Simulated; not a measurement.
Fr³⁺: atomic calculation

Fr³⁺ (Z = 87, 84 electrons) in the configuration [Xe] 4f14 5d10 6s2 6p4 (6p1/2: 2, 6p3/2: 2). Computed at this level: Dirac Kohn-Sham, SOGGA, spin-unpolarised, spherical densities, finite nucleus (the in-house radial solver).

**Summary**

- outcome: converged
- total energy: −24309.4846 hartree
- kinetic energy: 28937.5759 hartree
- electron–nucleus energy: −61956.2258 hartree
- Hartree energy: 9134.2143 hartree
- exchange–correlation energy: −425.049132 hartree
- radius at density 0.001 e/bohr³: 3.73 bohr
- SCF iterations: 15
- hardware: 1 CPU thread, shared host

**The input**
```
Z 87
configuration [Hg] 6p4
relativity Dirac
functional sogga,pbe
spin unpolarised
j_filling energy
nucleus finite rms 5.6951 fm
c 137.035999084
```

Energies in input and log are in hartree, lengths in bohr (the nuclear radius in fm).

**Output**
```
1s1/2   1   2.0000       -3715.16672148
2s1/2   1   2.0000        -679.86381591
2p1/2   1   2.0000        -654.89696716
2p3/2   1   4.0000        -548.05730400
3s1/2   1   2.0000        -168.42482475
3p1/2   1   2.0000        -156.98578754
3p3/2   1   4.0000        -132.74565223
3d3/2   1   4.0000        -114.06962088
3d5/2   1   6.0000        -109.01592372
4s1/2   1   2.0000         -41.48662429
4p1/2   1   2.0000         -36.40682167
4p3/2   1   4.0000         -30.27127616
4d3/2   1   4.0000         -22.02443421
4d5/2   1   6.0000         -20.88247463
4f5/2   1   6.0000         -10.09785306
4f7/2   1   8.0000          -9.81777255
5s1/2   1   2.0000          -9.10665075
5p1/2   1   2.0000          -7.23657632
5p3/2   1   4.0000          -5.91787254
5d3/2   1   4.0000          -3.21027295
5d5/2   1   6.0000          -3.02638764
6s1/2   1   2.0000          -1.98478519
6p1/2   1   2.0000          -1.48759802
6p3/2   1   2.0000          -1.28552257
Etot -24309.484634792047
Ekin 28937.575947615278
Encl -61956.22577473955
Eh 9134.214324784549
Exc -425.0491324523216
err 2.398643256799729e-09
it 15
```

**Orbitals**

| orbital | occupation | energy (eV) | ⟨r⟩ (bohr) | outer maximum (bohr) |
| --- | --- | --- | --- | --- |
| 1s | 2 | −101094.8 | 0.01481 | 0.00896 |
| 2s | 2 | −18500.0 | 0.06150 | 0.0528 |
| 2p1/2 | 2 | −17820.7 | 0.05012 | 0.0382 |
| 2p3/2 | 4 | −14913.4 | 0.05967 | 0.0465 |
| 3s | 2 | −4583.1 | 0.1599 | 0.149 |
| 3p1/2 | 2 | −4271.8 | 0.1506 | 0.138 |
| 3p3/2 | 4 | −3612.2 | 0.1679 | 0.155 |
| 3d3/2 | 4 | −3104.0 | 0.1453 | 0.119 |
| 3d5/2 | 6 | −2966.5 | 0.1505 | 0.124 |
| 4s | 2 | −1128.9 | 0.3502 | 0.332 |
| 4p1/2 | 2 | −990.680 | 0.3496 | 0.329 |
| 4p3/2 | 4 | −823.723 | 0.3851 | 0.362 |
| 4d3/2 | 4 | −599.315 | 0.3851 | 0.351 |
| 4d5/2 | 6 | −568.241 | 0.3960 | 0.361 |
| 4f5/2 | 6 | −274.777 | 0.3944 | 0.312 |
| 4f7/2 | 8 | −267.155 | 0.4001 | 0.316 |
| 5s | 2 | −247.805 | 0.7506 | 0.705 |
| 5p1/2 | 2 | −196.917 | 0.7888 | 0.731 |
| 5p3/2 | 4 | −161.034 | 0.8714 | 0.804 |
| 5d3/2 | 4 | −87.356 | 1.013 | 0.893 |
| 5d5/2 | 6 | −82.352 | 1.045 | 0.919 |
| 6s | 2 | −54.009 | 1.713 | 1.56 |
| 6p1/2 | 2 | −40.480 | 1.928 | 1.73 |
| 6p3/2 | 2 | −34.981 | 2.138 | 1.93 |

**Slater integrals of the outer shells (hartree)**

```csv
integral,value
"F0(6p3/2,6p3/2)",0.4208
"F2(6p3/2,6p3/2)",0.2319
"F0(6p3/2,6p1/2)",0.4412
"F2(6p3/2,6p1/2)",0.2396
"G0(6p3/2,6p1/2)",0.4207
"G2(6p3/2,6p1/2)",0.2333
"F0(6p3/2,6s1/2)",0.4615
"G1(6p3/2,6s1/2)",0.2793
"F0(6p3/2,5d5/2)",0.5124
"F2(6p3/2,5d5/2)",0.1692
"G1(6p3/2,5d5/2)",0.0539
"G3(6p3/2,5d5/2)",0.0503
"F0(6p1/2,6p1/2)",0.4665
"F2(6p1/2,6p1/2)",0.2563
```

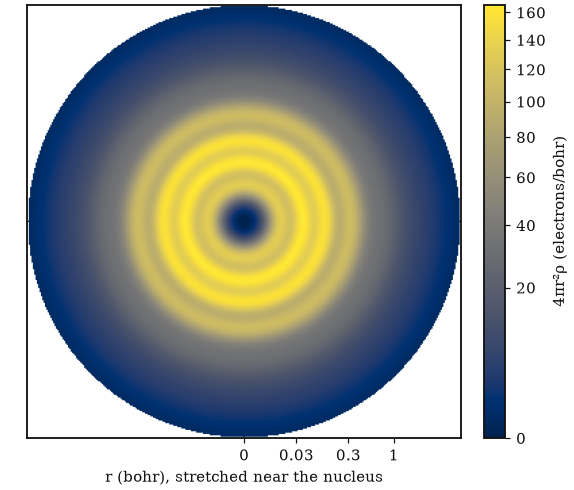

**Figure 1.** The radial density 4πr²ρ as a disc about the nucleus, with the radius drawn as r to the power 0.3. There are 4 maxima, at r = 0.00974, 0.0456, 0.127 and 0.319 bohr, parted by minima at 0.0195, 0.0805 and 0.228 bohr, inside which lie 2.0, 10.9 and 30.1 electrons. The configuration has 6 principal shells, so not every shell has a maximum of its own.

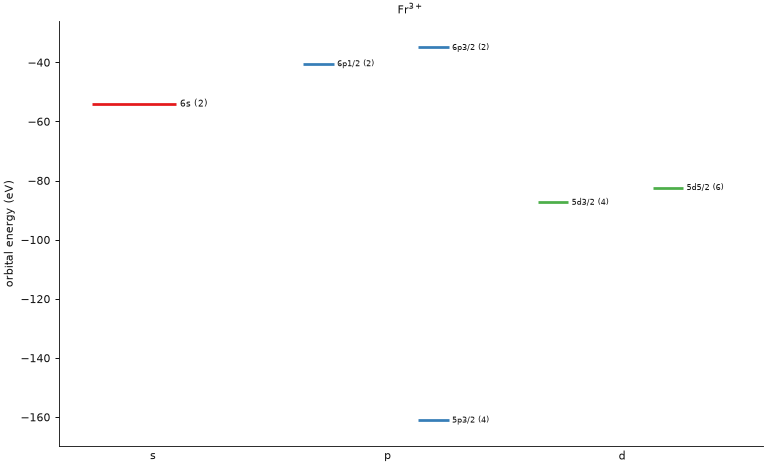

**Figure 2.** The outer levels are drawn by angular momentum (occupations in brackets, the lower j at the left of each column). The highest occupied level is 6p3/2 at −35.0 eV. The highest 5 occupied levels, from the top down, are 6p3/2 (−35.0 eV), 6p1/2 (−40.5 eV), 6s (−54.0 eV), 5d5/2 (−82.4 eV), 5d3/2 (−87.4 eV). Spin-orbit splittings: 6p 5.50 eV, 5d 5.00 eV.

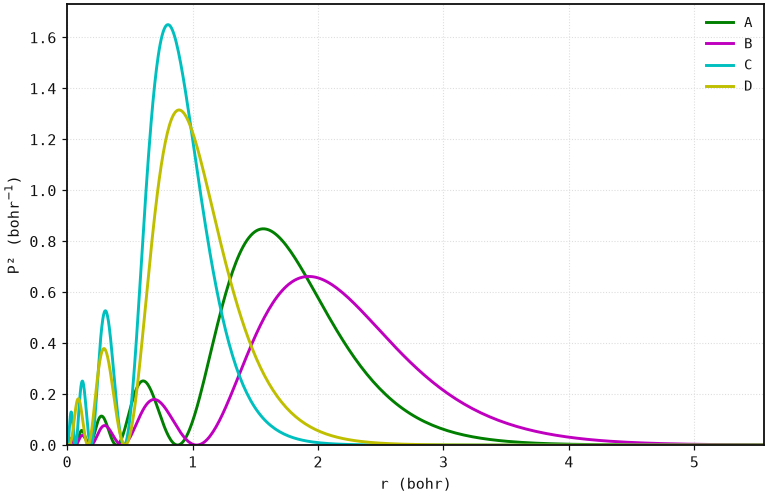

**Figure 3.** The radial probability densities P² (large components) of 5p3/2, 6s, 6p3/2 and 5d3/2. A is 6s; B is 6p3/2; C is 5p3/2; D is 5d3/2. 5p3/2: outer maximum at 0.804 bohr, ⟨r⟩ = 0.871 bohr, 3 nodes, eigenvalue −161.0 eV; 5d3/2: outer maximum at 0.893 bohr, ⟨r⟩ = 1.01 bohr, 2 nodes, eigenvalue −87.4 eV; 6s: outer maximum at 1.56 bohr, ⟨r⟩ = 1.71 bohr, 5 nodes, eigenvalue −54.0 eV; 6p3/2: outer maximum at 1.93 bohr, ⟨r⟩ = 2.14 bohr, 4 nodes, eigenvalue −35.0 eV. The innermost lobes are too small to be seen at this scale.

Time and hardware: the run behind this needed 0.17 s on one thread (processor not recorded).
